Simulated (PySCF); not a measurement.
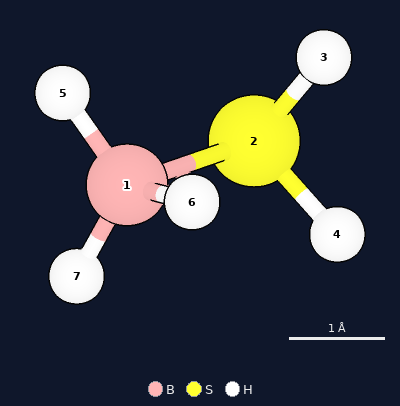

Fig. 1: The input geometry (ball-and-stick view, seen at a tilt; atoms are numbered from 1 in the order of the input). Bond lengths as drawn: B–H 1.18 Å, B–S 2.04 Å and H–S 1.34 Å.

# Single-point calculation, with input and output: BH₅S

The run: single-point calculation of BH₅S (B(H2S)H3), multiplicity 3. Method and program: PBE/STO-6G, UKS (PySCF 2.14.0).

The geometry is that of the parent species in another charge or spin state. The geometry comes from this level: GFN2-xTB.

Input (calc.py)
```python
from pyscf import gto, dft

molecule = gto.Mole()
molecule.atom = '''
B      0.127630    -0.217240    -0.817090
S      0.134050    -0.231310     1.222430
H      0.506250     1.037510     1.415020
H     -1.154430     0.067690     1.414850
H      1.280190    -0.216980    -1.075620
H     -0.453000     0.779570    -1.081760
H     -0.440700    -1.219250    -1.077830
'''
molecule.verbose = 4
molecule.spin = 2
molecule.max_memory = 1860
molecule.basis = 'sto-6g'
molecule.build()

calc0 = dft.UKS(molecule)
calc0.xc = 'pbe'
calc0.grids.level = 5
calc0.conv_tol = 1e-10
calc0.kernel()
if not calc0.converged:
    calc0 = calc0.newton().run(calc0.mo_coeff, calc0.mo_occ)

etot = calc0.e_tot
print('E(%s) = %.9f' % ('PBE', etot))
```

Machine: 1 thread of Arm Neoverse V1, 24 GiB of memory available, shared host.

Launched with:
```bash
OMP_NUM_THREADS=1 python calc.py
```

Log
```
PySCF version 2.14.0

[INPUT] num. atoms = 7
[INPUT] num. electrons = 26
[INPUT] charge = 0
[INPUT] spin (= nelec alpha-beta = 2S) = 2
[INPUT] symmetry False subgroup None
[INPUT] Mole.unit = angstrom
[INPUT] Symbol           X                Y                Z      unit          X                Y                Z       unit  Magmom
[INPUT]  1 B      0.127630000000  -0.217240000000  -0.817090000000 AA    0.241185745278  -0.410524103301  -1.544076319121 Bohr   0.0
[INPUT]  2 S      0.134050000000  -0.231310000000   1.222430000000 AA    0.253317786998  -0.437112549873   2.310057906452 Bohr   0.0
[INPUT]  3 H      0.506250000000   1.037510000000   1.415020000000 AA    0.956673850561   1.960609751497   2.674000260782 Bohr   0.0
[INPUT]  4 H     -1.154430000000   0.067690000000   1.414850000000 AA   -2.181556529982   0.127915561372   2.673679007341 Bohr   0.0
[INPUT]  5 H      1.280190000000  -0.216980000000  -1.075620000000 AA    2.419208487407  -0.410032774508  -2.032627214105 Bohr   0.0
[INPUT]  6 H     -0.453000000000   0.779570000000  -1.081760000000 AA   -0.856045934428   1.473173794927  -2.044230132510 Bohr   0.0
[INPUT]  7 H     -0.440700000000  -1.219250000000  -1.077830000000 AA   -0.832802303096  -2.304048577376  -2.036803508840 Bohr   0.0

nuclear repulsion = 54.1895368309083
number of shells = 13
number of NR pGTOs = 114
number of NR cGTOs = 19
basis = sto-6g
ecp = {}

******** <class 'pyscf.dft.uks.UKS'> ********
method = UKS
initial guess = minao
damping factor = 0
level_shift factor = 0
DIIS = <class 'pyscf.scf.diis.CDIIS'>
diis_start_cycle = 1
diis_space = 8
diis_damp = 0
SCF conv_tol = 1e-10
SCF conv_tol_grad = None
SCF max_cycles = 50
direct_scf = True
direct_scf_tol = 1e-13
number electrons alpha = 14  beta = 12
XC library pyscf.dft.libxc version 7.0.0
    S. Lehtola, C. Steigemann, M. J.T. Oliveira, and M. A.L. Marques.,  SoftwareX 7, 1–5 (2018)
XC functionals = pbe
    J. P. Perdew, K. Burke, and M. Ernzerhof.,  Phys. Rev. Lett. 77, 3865 (1996)
    J. P. Perdew, K. Burke, and M. Ernzerhof.,  Phys. Rev. Lett. 78, 1396 (1997)
    J. P. Perdew, K. Burke, and M. Ernzerhof.,  Phys. Rev. Lett. 77, 3865 (1996)
    J. P. Perdew, K. Burke, and M. Ernzerhof.,  Phys. Rev. Lett. 78, 1396 (1997)
radial grids:
    Treutler-Ahlrichs [JCP 102, 346 (1995); DOI:10.1063/1.469408] (M4) radial grids

becke partition: Becke, JCP 88, 2547 (1988); DOI:10.1063/1.454033
pruning grids: <function nwchem_prune>
grids dens level: 5
symmetrized grids: False
atomic radii adjust function: <function treutler_atomic_radii_adjust>
small_rho_cutoff = 0
Set gradient conv threshold to 1e-05
tot grids = 203912
init E= -424.091225494344
  alpha nocc = 14  HOMO = 0.0831017481675303  LUMO = 0.121958217584042
  beta  nocc = 12  HOMO = -0.333195345858728  LUMO = -0.286593971602091

WARN: HOMO 0.0831017481675303 >= LUMO -0.286593971602091

cycle= 1 E= -423.841136585624  delta_E= 0.25  |g|= 0.255  |ddm|= 2.47
  alpha nocc = 14  HOMO = 0.0208961853285927  LUMO = 0.0834646599162704
  beta  nocc = 12  HOMO = -0.0413537376711066  LUMO = -0.0277789220676911

WARN: HOMO 0.0208961853285927 >= LUMO -0.0277789220676911

cycle= 2 E= -423.619681830358  delta_E= 0.221  |g|= 0.473  |ddm|= 3.11
  alpha nocc = 14  HOMO = 0.120878083370421  LUMO = 0.199272741435342
  beta  nocc = 12  HOMO = -0.161686060627822  LUMO = -0.15384340838683

WARN: HOMO 0.120878083370421 >= LUMO -0.15384340838683

cycle= 3 E= -423.857150246319  delta_E= -0.237  |g|= 0.296  |ddm|=  1.2
  alpha nocc = 14  HOMO = 0.139344232636833  LUMO = 0.21725303606363
  beta  nocc = 12  HOMO = -0.181386214814709  LUMO = -0.171891642165006

WARN: HOMO 0.139344232636833 >= LUMO -0.171891642165006

cycle= 4 E= -423.8341715804  delta_E= 0.023  |g|= 0.268  |ddm|= 1.06
  alpha nocc = 14  HOMO = 0.165282674691413  LUMO = 0.227478723007088
  beta  nocc = 12  HOMO = -0.207357943272079  LUMO = -0.171663157509025

WARN: HOMO 0.165282674691413 >= LUMO -0.171663157509025

cycle= 5 E= -423.987150706353  delta_E= -0.153  |g|= 0.116  |ddm|= 1.26
  alpha nocc = 14  HOMO = 0.138753943089051  LUMO = 0.197917859555731
  beta  nocc = 12  HOMO = -0.20362230771041  LUMO = -0.200807561241747

WARN: HOMO 0.138753943089051 >= LUMO -0.200807561241747

cycle= 6 E= -423.975442052583  delta_E= 0.0117  |g|= 0.135  |ddm|= 0.62
  alpha nocc = 14  HOMO = 0.138021285755793  LUMO = 0.205265525942601
  beta  nocc = 12  HOMO = -0.205166184273003  LUMO = -0.204044351232425

WARN: HOMO 0.138021285755793 >= LUMO -0.204044351232425

cycle= 7 E= -423.990534632171  delta_E= -0.0151  |g|= 0.0844  |ddm|= 0.148
  alpha nocc = 14  HOMO = 0.141069342974714  LUMO = 0.211983336525051
  beta  nocc = 12  HOMO = -0.209112964247883  LUMO = -0.205480748637734

WARN: HOMO 0.141069342974714 >= LUMO -0.205480748637734

cycle= 8 E= -423.998553310222  delta_E= -0.00802  |g|= 0.0388  |ddm|= 0.149
  alpha nocc = 14  HOMO = 0.143195459501794  LUMO = 0.216865457874869
  beta  nocc = 12  HOMO = -0.21144747570513  LUMO = -0.205224678277984

WARN: HOMO 0.143195459501794 >= LUMO -0.205224678277984

cycle= 9 E= -424.000239364867  delta_E= -0.00169  |g|= 0.0168  |ddm|= 0.0812
  alpha nocc = 14  HOMO = 0.144805418220357  LUMO = 0.220040326144105
  beta  nocc = 12  HOMO = -0.21362899027864  LUMO = -0.204960606383641

WARN: HOMO 0.144805418220357 >= LUMO -0.204960606383641

cycle= 10 E= -424.000561775669  delta_E= -0.000322  |g|= 0.00757  |ddm|= 0.111
  alpha nocc = 14  HOMO = 0.144840724285745  LUMO = 0.220157227699444
  beta  nocc = 12  HOMO = -0.213676937271887  LUMO = -0.204813464257831

WARN: HOMO 0.144840724285745 >= LUMO -0.204813464257831

cycle= 11 E= -424.000637017939  delta_E= -7.52e-05  |g|= 0.00363  |ddm|= 0.0876
  alpha nocc = 14  HOMO = 0.14524198343798  LUMO = 0.220554139147338
  beta  nocc = 12  HOMO = -0.21416393806183  LUMO = -0.204476017161426

WARN: HOMO 0.14524198343798 >= LUMO -0.204476017161426

cycle= 12 E= -424.000654097175  delta_E= -1.71e-05  |g|= 0.00164  |ddm|= 0.022
  alpha nocc = 14  HOMO = 0.14547931481527  LUMO = 0.220826613026189
  beta  nocc = 12  HOMO = -0.214376153195601  LUMO = -0.204247781981268

WARN: HOMO 0.14547931481527 >= LUMO -0.204247781981268

cycle= 13 E= -424.000658079943  delta_E= -3.98e-06  |g|= 0.000142  |ddm|= 0.00601
  alpha nocc = 14  HOMO = 0.145501266779226  LUMO = 0.220838856380958
  beta  nocc = 12  HOMO = -0.214360920828435  LUMO = -0.204270789871836

WARN: HOMO 0.145501266779226 >= LUMO -0.204270789871836

cycle= 14 E= -424.000658089261  delta_E= -9.32e-09  |g|= 0.000102  |ddm|= 0.00116
  alpha nocc = 14  HOMO = 0.145484422157945  LUMO = 0.220823078030407
  beta  nocc = 12  HOMO = -0.21435916975704  LUMO = -0.204272728760752

WARN: HOMO 0.145484422157945 >= LUMO -0.204272728760752

cycle= 15 E= -424.00065810409  delta_E= -1.48e-08  |g|= 2.46e-05  |ddm|= 0.00034
  alpha nocc = 14  HOMO = 0.145479289753539  LUMO = 0.220818684845588
  beta  nocc = 12  HOMO = -0.214350189818587  LUMO = -0.20427367511712

WARN: HOMO 0.145479289753539 >= LUMO -0.20427367511712

cycle= 16 E= -424.000658104881  delta_E= -7.9e-10  |g|= 3.13e-06  |ddm|= 7.87e-05
  alpha nocc = 14  HOMO = 0.145478780724944  LUMO = 0.220818678621943
  beta  nocc = 12  HOMO = -0.214350044253859  LUMO = -0.204274048697365

WARN: HOMO 0.145478780724944 >= LUMO -0.204274048697365

cycle= 17 E= -424.000658104895  delta_E= -1.46e-11  |g|= 1.17e-06  |ddm|= 2.33e-05
  alpha nocc = 14  HOMO = 0.1454790525847  LUMO = 0.220818932620228
  beta  nocc = 12  HOMO = -0.214350233090857  LUMO = -0.20427392355336
```

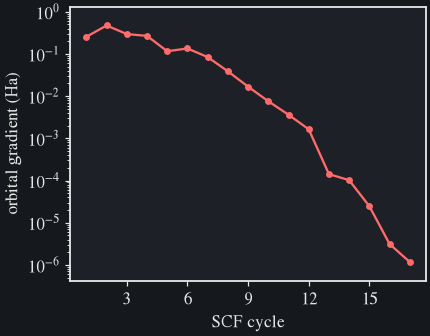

Fig. 2: Convergence of the self-consistent field: orbital gradient against the SCF cycle. The residual falls almost steadily, with no more than small rises.

```
WARN: HOMO 0.1454790525847 >= LUMO -0.20427392355336

Extra cycle  E= -424.000658104885  delta_E= 1.05e-11  |g|= 2.7e-06  |ddm|= 2.58e-05
converged SCF energy = -424.000658104885  <S^2> = 2.0026581  2S+1 = 3.0017716
E(PBE) = -424.000658105
```

Summary

| quantity | value |
| --- | --- |
| outcome | converged |
| total energy | −424.000658 hartree |
| basis functions | 19 |
| ⟨S²⟩ | 2.003 |
| dipole moment | 2.65 D |
| wall time | 9 s |
| peak memory | 0.21 GiB |

The record of the run, not the program, notes: logged alpha LUMO and gap are faulty.
